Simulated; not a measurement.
# ScCuO2: symmetry broken, then relaxed

Aim: for ScCuO2, break the symmetry and see whether a relaxation comes back and disturb the structure and relax it again.

Method: DFT PBE+U, scalar-relativistic, plane waves, PAW.

2 further runs of the same task are left out: 2 set aside as unsound or not needed.

### Step 1. The system as given

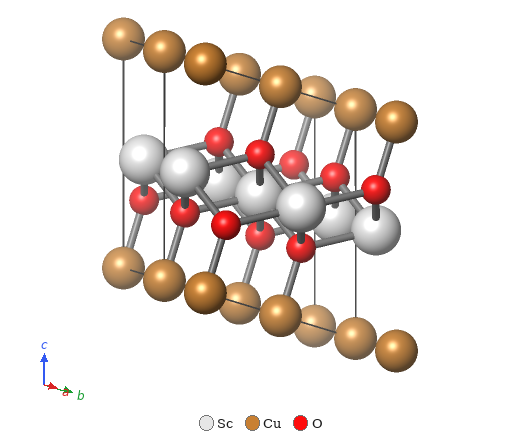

Start, viewed slightly off an axis; scandium white, copper orange, oxygen red. 2×1×1 cells are drawn. Atoms on the faces are drawn again on the opposite ones.

As a file:

```xyz
8
Lattice="-1.6187 2.8037 0.0000 -4.8562 -2.8037 0.0000 1.6187 0.9346 5.7678" Properties=species:S:1:pos:R:3 pbc="T T T"
Sc    0.0000    1.8692    2.8839
Sc   -1.6187   -0.9346    2.8839
Cu   -3.2375    0.0000    0.0000
Cu   -1.6187    2.8037    0.0000
O    -3.2375    0.0000    1.8633
O     0.0000    0.0000    1.8633
O    -1.6187    0.9346    3.9046
O    -4.8562    0.9346    3.9046
```

It is built from the cell relaxed beforehand with the same method (13.09 Å³/atom).

### Step 2. The reference: the undisturbed cell on the scan's mesh

Input file input.yaml:

```yaml
crystal:
  lattice:
    - [-1.6187428194, 2.8037448076, 0.0]
    - [-4.8562284582, -2.8037448076, 0.0]
    - [1.6187428194, 0.9345816025, 5.7678498846]
  atoms:
    - { symbol: Sc, position: [0.5, 0.0, 0.5] }
    - { symbol: Sc, position: [0.0, 0.5, 0.5] }
    - { symbol: Cu, position: [0.5, 0.5, 0.0] }
    - { symbol: Cu, position: [1.0, 0.0, 0.0] }
    - { symbol: O, position: [0.5, 0.6076808197, 0.3230424592] }
    - { symbol: O, position: [0.0, 0.1076808197, 0.3230424592] }
    - { symbol: O, position: [0.5, 0.3923191803, 0.6769575408] }
    - { symbol: O, position: [1.0, 0.8923191803, 0.6769575408] }
basis:
  ecutwfc: 420
kpoints:
  mp_grid: { grid: [8, 4, 4] }
hamiltonian:
  xc: pbe
  hubbard: { sites: [{ species: Cu, l: d, u_eff: 4.0 }] }
scf:
  occupations: { method: gaussian, width: 0.05 }
output:
  forces: true
  stress: true
  eigenvalues: true
```

Command:

```console
$ dft run input.yaml --threads 2 --pin off --max-ram 5120MiB --backend cpu --events-out ev --progress --plain --runs-dir out
```

Output:

```text
Warning: RAYON_NUM_THREADS=2 ignored (pool sized by the plan → 2); use --threads N
Sc: projections on atomic orbitals take those of the free atom [Ne] 3s2 3p6 3d1 4s2, of charge +0.00 (hamiltonian.pseudopotentials.projection_atoms); the dataset's partial waves leave at most 3.7e-7 of an orbital's norm unspanned inside its sphere
Cu: projections on atomic orbitals take those of the free atom [Ne] 3s2 3p6 3d10 4s1, of charge +0.00 (hamiltonian.pseudopotentials.projection_atoms); the dataset's partial waves leave at most 2.0e-6 of an orbital's norm unspanned inside its sphere
O: projections on atomic orbitals take those of the free atom [He] 2s2 2p4, of charge +0.00 (hamiltonian.pseudopotentials.projection_atoms); the dataset's partial waves leave at most 1.9e-8 of an orbital's norm unspanned inside its sphere
Engine: dft, aarch64-unknown-linux-gnu
Pseudopotentials: kind: paw
Pseudopotential: Sc, paw, valence charge 11, recommended cutoff 420 eV (normal), Sc.paw
Pseudopotential: Cu, paw, valence charge 19, recommended cutoff 420 eV (normal), Cu.paw
Pseudopotential: O, paw, valence charge 6, recommended cutoff 420 eV (normal), O.paw
Functional definition: PBE
  parameter kappa = 0.804
  parameter beta = 0.06672455060314922
  exchange = pbe_x(kappa = kappa, mu = beta*pi^2/3)
  correlation = pbe_c(beta = beta)
Crystal: 8 atoms, lattice volume = 104.711 Å³
Basis set: ecut = 420 eV, 2073 PW (Γ), exchange–correlation on 48×80×90 points (8 copies of the dense FFT grid, shifted against one another)
Bands: 51, of which v1, the nominal top of the filled ones, is band 42 counted from 1 (41 counted from 0)
Symmetry: 8 space group operations
Space group: R-3m (ITA 166), of the structure as read, at distance tolerance 4.7e-5 Å
k-points: 50 of 128
Non-local potential: Sc, projectors of the file, l = 0: 3, l = 1: 2, l = 2: 3, l = 3: 1
Non-local potential: Cu, projectors of the file, l = 0: 3, l = 1: 2, l = 2: 3, l = 3: 1
Non-local potential: O, projectors of the file, l = 0: 2, l = 1: 2, l = 2: 1
PAW form: soft (Blöchl's): semilocal exchange-correlation on the pseudo side does not see the compensation charge
PAW one-centre angular grid: Sc, 590 points (default); XC on 64 Gauss nodes
PAW one-centre angular grid: Cu, 590 points (default); XC on 64 Gauss nodes
PAW one-centre angular grid: O, 110 points (default); XC on 64 Gauss nodes
Initial density: superposition of atomic densities (chi_scale 0.1, normalization cell, long waves of neutral atoms under a Hubbard term (reshape's long-wave potential 0.16 eV rms, cloud 2.36 Å wide))
Initial wavefunctions: pseudopotential atomic-orbital guess
Functional: x = pbe(κ = 0.804, μ = 0.2195149727645171), c = pbe(β = 0.06672455060314922)
SCF iter   1: F=—  HF=-19799.867929 eV  |F-HF|=—  |Δ(HF+E_count)|=         —  Δρ=5.76e-2  dr2=2.75e0  ethr=3.10e-3  ⟨swp⟩=5.1  Hψ=7675  notcnv=0
preconditioner: auto → Resta (q_TF=auto, 2.630 Å⁻¹)  ε∞=5.7  [insulator: Δε(μ)=3.191 eV  Ē_g=13.389 eV  σ=0.050 eV  W_gap=1.00  n_scr=30 (ndim 8)  ℏωp=29.0 eV  f_vac=0.000  D(μ)=0.00/eV (n_scr^D=0)  ε∞_Penn≈5.7]
SCF iter   2: F=—  HF=-19799.692153 eV  |F-HF|=—  |Δ(HF+E_count)|=   1.76e-1  Δρ=4.10e-2  dr2=1.12e0  ethr=3.10e-3  ⟨swp⟩=2.1  Hψ=4341  notcnv=0  defer=59
SCF iter   3: F=—  HF=-19799.660515 eV  |F-HF|=—  |Δ(HF+E_count)|=   3.16e-2  Δρ=2.04e-2  dr2=3.55e-1  ethr=1.33e-3  ⟨swp⟩=2.1  Hψ=4860  notcnv=0  defer=58
SCF iter   4: F=—  HF=-19799.679247 eV  |F-HF|=—  |Δ(HF+E_count)|=   1.87e-2  Δρ=9.52e-3  dr2=5.83e-2  ethr=4.22e-4  ⟨swp⟩=2.0  Hψ=4076  notcnv=0  defer=56
SCF iter   5: F=—  HF=-19799.696148 eV  |F-HF|=—  |Δ(HF+E_count)|=   1.69e-2  Δρ=3.67e-3  dr2=1.38e-2  ethr=6.94e-5  ⟨swp⟩=2.0  Hψ=4188  notcnv=0  defer=54
SCF iter   6: F=—  HF=-19799.697848 eV  |F-HF|=—  |Δ(HF+E_count)|=   1.70e-3  Δρ=9.32e-4  dr2=8.12e-4  ethr=1.64e-5  ⟨swp⟩=2.0  Hψ=3841  notcnv=0  defer=54
SCF iter   7: F=—  HF=-19799.698839 eV  |F-HF|=—  |Δ(HF+E_count)|=   9.91e-4  Δρ=7.15e-4  dr2=4.59e-4  ethr=9.67e-7  ⟨swp⟩=2.0  Hψ=3612  notcnv=0  defer=53
SCF iter   8: F=—  HF=-19799.698979 eV  |F-HF|=—  |Δ(HF+E_count)|=   1.39e-4  Δρ=1.19e-4  dr2=8.92e-6  ethr=5.47e-7  ⟨swp⟩=2.0  Hψ=3584  notcnv=0  defer=53
SCF iter   9: F=—  HF=-19799.698989 eV  |F-HF|=—  |Δ(HF+E_count)|=   1.05e-5  Δρ=3.07e-5  dr2=7.53e-7  ethr=1.06e-8  ⟨swp⟩=2.0  Hψ=3581  notcnv=0  defer=53
SCF iter  10: F=-19799.698989 eV  HF=-19799.698989 eV  |F-HF|=1.51e-8  |Δ(HF+E_count)|=   3.69e-7  Δρ=3.89e-6  dr2=2.11e-8  ethr=1.19e-10  ⟨swp⟩=8.7  Hψ=10507  notcnv=0
SCF 1 converged in 10 iterations: F = -19799.698989 eV  dr2 = 2.11e-8
SCF converged after 10 iterations
Free energy (F): -19799.698989 eV
Harris-Foulkes:  -19799.698989 eV  (|F-HF|=1.51e-8)
Internal energy: -19799.698989 eV  (E = F + TS)
E sigma→0 (E₀):  -19799.698989 eV
Fermi energy:    9.833595 eV
--- Per-component energies (eV) ---
  E_band       = -1304.856161
  E_kinetic    = 1827.246797
  E_local      = -13321.044630  (includes V_loc(G=0)·N_el)
  E_nonlocal   = 1148.741546
  E_hartree    = 5623.622594
  E_xc         = -682.866950
  E_vxc        = -865.828185  (∫ρ·V_xc dr)
  E_hubbard    = 0.933217  (on-site DFT+U / exact-exchange correction)
  E_vhub       = -37.092845  (the Hubbard potential's part of the band-sum identity)
  E_paw        = -5882.759740  (= ΣΔE_a)
  E_vpaw       = -1304.133927  (= ΣTr[D̂ρ^β])
  E_aug_tail   = 0.010421  (compensation charges beyond the density's cutoff)
  E_ewald      = -8513.582244
  E_smearing   = -0.000000  (= −TS)
  E_closure    = 0.000000  (closes the sum)
  Σ components = -19799.698989   (vs F -19799.698989, Δ=0.00e0)
--- Forces (eV/Å), atoms counted from 1 ---
  atom   1  Sc    -0.00000000    -0.00000000    -0.00000000
  atom   2  Sc    -0.00000000     0.00000000    -0.00000000
  atom   3  Cu    -0.00000000     0.00000000    -0.00000000
  atom   4  Cu    -0.00000000    -0.00000000     0.00000000
  atom   5  O      0.00001529     0.00000883     0.00289110
  atom   6  O      0.00001529     0.00000883     0.00289110
  atom   7  O     -0.00001529    -0.00000883    -0.00289110
  atom   8  O     -0.00001529    -0.00000883    -0.00289110
  max |Σ_I F_I| component: 3.47e-18 eV/Å
--- Stress (GPa, compression-positive) ---
        0.005510       0.000339      -0.000348
        0.000339       0.005118      -0.000201
       -0.000348      -0.000201       0.001858
  P = ⅓ Tr σ = 0.0042 GPa (0.042 kbar)
--- Band table (eV; the first three rows and the last of 50) ---
  k-point 0: bands = ["-101.5036", "-101.5035", "-58.9954", "-58.9950", "-58.8726", "-58.8699", "-58.8690", "-58.8689", "-39.7457", "-39.6889", "-18.7501", "-18.5178", "-18.3582", "-18.2727", "-18.1742", "-18.1742", "-9.4400", "-8.9267", "-8.1866", "-8.1706", "2.6545", "3.1673", "4.1768", "4.5790", "4.5790", "4.8597", "4.9247", "5.7464", "5.8548", "6.0609", "6.0656", "6.2663", "6.2663", "6.3209", "6.7038", "6.9340", "6.9340", "6.9452", "7.0625", "7.0625", "7.2153", "8.2173", "11.2740", "12.1321", "12.4384", "12.4384", "12.5975", "13.0950", "13.2582", "13.5189", "14.3172"]
  k-point 1: bands = ["-101.5036", "-101.5035", "-58.9954", "-58.9950", "-58.8726", "-58.8699", "-58.8689", "-58.8689", "-39.7454", "-39.6886", "-18.7512", "-18.5191", "-18.3586", "-18.2727", "-18.1742", "-18.1742", "-9.3605", "-8.8504", "-8.2911", "-8.2568", "3.0506", "3.3790", "4.0011", "4.7315", "4.7315", "4.9919", "5.0893", "5.3906", "5.4563", "5.7699", "5.8673", "5.9638", "6.1438", "6.1438", "6.2673", "6.2673", "6.7040", "7.4113", "7.4628", "7.7574", "7.7574", "8.2508", "11.6469", "11.9340", "12.4277", "12.4277", "12.7468", "13.0823", "13.4734", "13.5157", "14.4923"]
  k-point 2: bands = ["-101.5036", "-101.5036", "-58.9954", "-58.9950", "-58.8726", "-58.8699", "-58.8689", "-58.8689", "-39.7451", "-39.6883", "-18.7524", "-18.5204", "-18.3590", "-18.2728", "-18.1742", "-18.1742", "-9.2629", "-8.7418", "-8.4129", "-8.3752", "3.7854", "3.8073", "3.9291", "4.2887", "4.6536", "4.9984", "4.9984", "5.2617", "5.5242", "5.5412", "5.6214", "5.6214", "5.7928", "5.8666", "6.2682", "6.2682", "6.7039", "7.5366", "7.6379", "8.0721", "8.0721", "8.3873", "11.3537", "12.4162", "12.4162", "12.7320", "12.7580", "12.9135", "13.5123", "13.8405", "14.9167"]
  k-point 49: bands = ["-101.5035", "-101.5035", "-58.9950", "-58.9950", "-58.8726", "-58.8726", "-58.8699", "-58.8699", "-39.6889", "-39.6889", "-18.7501", "-18.7501", "-18.3582", "-18.3582", "-18.2727", "-18.2727", "-8.9267", "-8.9267", "-8.1706", "-8.1706", "3.1673", "3.1673", "4.1768", "4.1768", "4.8597", "4.8597", "4.9247", "4.9247", "5.8548", "5.8548", "6.0657", "6.0657", "6.3209", "6.3209", "6.7038", "6.7038", "6.9452", "6.9452", "7.2153", "7.2153", "8.2173", "8.2173", "12.1321", "12.1321", "12.5975", "12.5975", "13.0950", "13.0950", "13.5189", "13.5189", "14.3172"]
Occupation matrices written to <dir>
```

Run time: 12 s. Hardware: 2 threads of Arm Neoverse V1, shared host; peak memory 0.68 GiB.

The cell is repeated 2 times, 8 atoms in all. Reference values: F = -19799.6990 eV; pressure 0.00 GPa; largest force 0.003 eV/Å; gap on the mesh 2.88 eV.

### Step 3. Variant: eigensolver.kind davidson, lower_state_search off

Changes to input.yaml since step 2:

```diff
@@ -23,5 +23,7 @@
   occupations: { method: gaussian, width: 0.05 }
+  eigensolver: { kind: davidson }
+  lower_state_search: "off"
 output:
   forces: true
+  eigenvalues: true
   stress: true
-  eigenvalues: true
```

Command:

```console
$ dft run input.yaml --threads 2 --pin off --max-ram 5120MiB --backend cpu --events-out ev --progress --plain --runs-dir out
```

Output, shortened:

```text
Warning: RAYON_NUM_THREADS=2 ignored (pool sized by the plan → 2); use --threads N
Sc: projections on atomic orbitals take those of the free atom [Ne] 3s2 3p6 3d1 4s2, of charge +0.00 (hamiltonian.pseudopotentials.projection_atoms); the dataset's partial waves leave at most 3.7e-7 of an orbital's norm unspanned inside its sphere
[...]
  atom   5  O      0.00001523     0.00000879     0.00286239
  atom   6  O      0.00001523     0.00000879     0.00286239
  atom   7  O     -0.00001523    -0.00000879    -0.00286239
  atom   8  O     -0.00001523    -0.00000879    -0.00286239
[...]
--- Stress (GPa, compression-positive) ---
        0.005677       0.000338      -0.000349
        0.000338       0.005286      -0.000201
       -0.000349      -0.000201       0.001619
  P = ⅓ Tr σ = 0.0042 GPa (0.042 kbar)
--- Band table (eV; the first three rows and the last of 50) ---
[...]
Occupation matrices written to <dir>
```

Run time: 16 s. Hardware: 2 threads of Arm Neoverse V1, shared host; peak memory 0.66 GiB.

```
    run     ending  energy change  pressure (GPa)  gap (eV)  force (eV/Å)  cycles  time
 step 2  converged              0             0.0      2.88          0.00      10  12 s
variant  converged   0.0 meV/atom             0.0      2.88          0.00      10  16 s
```

The changed input (solver and search for lower states) leaves the energy the same to the digits printed.

### Step 4. Breaking the symmetry

All atoms moved at random, sigma 0.4 Å a component, cell strained at random, sigma 0.03. Displacements in the unstrained cell, with the mean shift removed:

```
atom  ux (Å)  uy (Å)  uz (Å)
 Sc1  -0.358   0.017  -0.417
 Sc2  -0.001   0.142  -0.077
 Cu3  -0.209  -0.366  -0.258
 Cu4   0.097  -0.370   0.063
  O5  -0.157   0.255  -0.057
  O6  -0.058   0.482   0.689
  O7   0.489   0.052  -0.593
  O8   0.197  -0.212   0.651
```

Strain (xx, yy, zz, yz, xz, xy; engineering shear): (-0.0659, 0.0334, 0.0367, -0.0386, -0.0681, 0.0019).

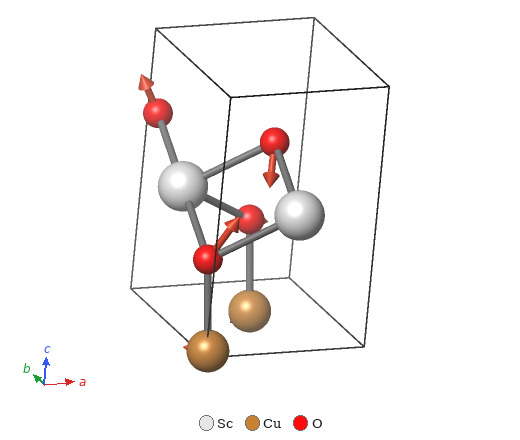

The displacements as arrows, enlarged. Each atom of the cell is drawn once.

### Step 5. The disturbed cell, one point

Input file input.yaml:

```yaml
crystal:
  lattice:
    - [-1.509487197, 2.8959878258, 0.0009998838]
    - [-4.5390832954, -2.9021202697, 0.2194448822]
    - [1.3166574241, 0.8560559099, 5.9064220404]
  atoms:
    - { symbol: Sc, position: [0.559665512, 0.0296384806, 0.4276676041] }
    - { symbol: Sc, position: [0.038241393, 0.4829972149, 0.4866079698] }
    - { symbol: Cu, position: [0.434394726, 0.5499240776, -0.0447874352] }
    - { symbol: Cu, position: [0.8859769272, 0.0217311086, 0.0109552667] }
    - { symbol: O, position: [0.592528534, 0.6058503192, 0.3131798754] }
    - { symbol: O, position: [0.1378691548, 0.1134927306, 0.4424293213] }
    - { symbol: O, position: [0.4383504538, 0.277980379, 0.5741612905] }
    - { symbol: O, position: [0.9129732993, 0.9183856895, 0.7897861074] }
basis:
  ecutwfc: 420
kpoints:
  mp_grid: { grid: [8, 4, 4] }
hamiltonian:
  xc: pbe
  hubbard: { sites: [{ species: Cu, l: d, u_eff: 4.0 }] }
scf:
  occupations: { method: gaussian, width: 0.05 }
output:
  forces: true
  stress: true
  eigenvalues: true
```

Command:

```console
$ dft run input.yaml --threads 2 --pin off --max-ram 5120MiB --backend cpu --events-out ev --progress --plain --runs-dir out
```

Output, shortened:

```text
Warning: RAYON_NUM_THREADS=2 ignored (pool sized by the plan → 2); use --threads N
Sc: projections on atomic orbitals take those of the free atom [Ne] 3s2 3p6 3d1 4s2, of charge +0.00 (hamiltonian.pseudopotentials.projection_atoms); the dataset's partial waves leave at most 3.7e-7 of an orbital's norm unspanned inside its sphere
[...]
  atom   5  O      1.04519616    -0.43836658     0.49460021
  atom   6  O     10.76983992   -23.70491615    -7.10589354
  atom   7  O    -19.41556047    -6.11690636    21.84688870
  atom   8  O      3.72297151     4.13485496   -29.54030703
[...]
--- Stress (GPa, compression-positive) ---
       43.456920      -4.327066     -32.116810
       -4.327066      82.625695     -22.351210
      -32.116810     -22.351210      81.897215
  P = ⅓ Tr σ = 69.3266 GPa (693.266 kbar)
--- Band table (eV; the first three rows and the last of 68) ---
[...]
Occupation matrices written to <dir>
```

Wall time 35 s (2 threads of Arm Neoverse V1, shared host); peak memory 0.72 GiB.

### Step 6. Changing settings: symmetry.detect false

Changes to input.yaml since step 5:

```diff
@@ -14,2 +14,3 @@
     - { symbol: O, position: [0.9129732993, 0.9183856895, 0.7897861074] }
+  symmetry: { detect: false }
 basis:
@@ -25,3 +26,3 @@
   forces: true
+  eigenvalues: true
   stress: true
-  eigenvalues: true
```

Command:

```console
$ dft run input.yaml --threads 2 --pin off --max-ram 5120MiB --backend cpu --events-out ev --progress --plain --runs-dir out
```

Output, shortened:

```text
Warning: RAYON_NUM_THREADS=2 ignored (pool sized by the plan → 2); use --threads N
Sc: projections on atomic orbitals take those of the free atom [Ne] 3s2 3p6 3d1 4s2, of charge +0.00 (hamiltonian.pseudopotentials.projection_atoms); the dataset's partial waves leave at most 3.7e-7 of an orbital's norm unspanned inside its sphere
[...]
  atom   5  O      1.04519616    -0.43836658     0.49460021
  atom   6  O     10.76983992   -23.70491615    -7.10589354
  atom   7  O    -19.41556047    -6.11690636    21.84688870
  atom   8  O      3.72297151     4.13485496   -29.54030703
[...]
--- Stress (GPa, compression-positive) ---
       43.456920      -4.327066     -32.116810
       -4.327066      82.625695     -22.351210
      -32.116810     -22.351210      81.897215
  P = ⅓ Tr σ = 69.3266 GPa (693.266 kbar)
--- Band table (eV; the first three rows and the last of 68) ---
[...]
Occupation matrices written to <dir>
```

Wall time 35 s (2 threads of Arm Neoverse V1, shared host); peak memory 0.72 GiB.

```
    run     ending  energy change  pressure (GPa)  gap (eV)  force (eV/Å)  cycles  time
 step 5  converged              0            69.3      0.00         37.09      18  35 s
variant  converged   0.0 meV/atom            69.3      0.00         37.09      18  35 s
```

Energy and cycle count are those of the reference, so the change (use of symmetry) left the result and the number of cycles as they were.

(Part 1 of 3 ends here.)
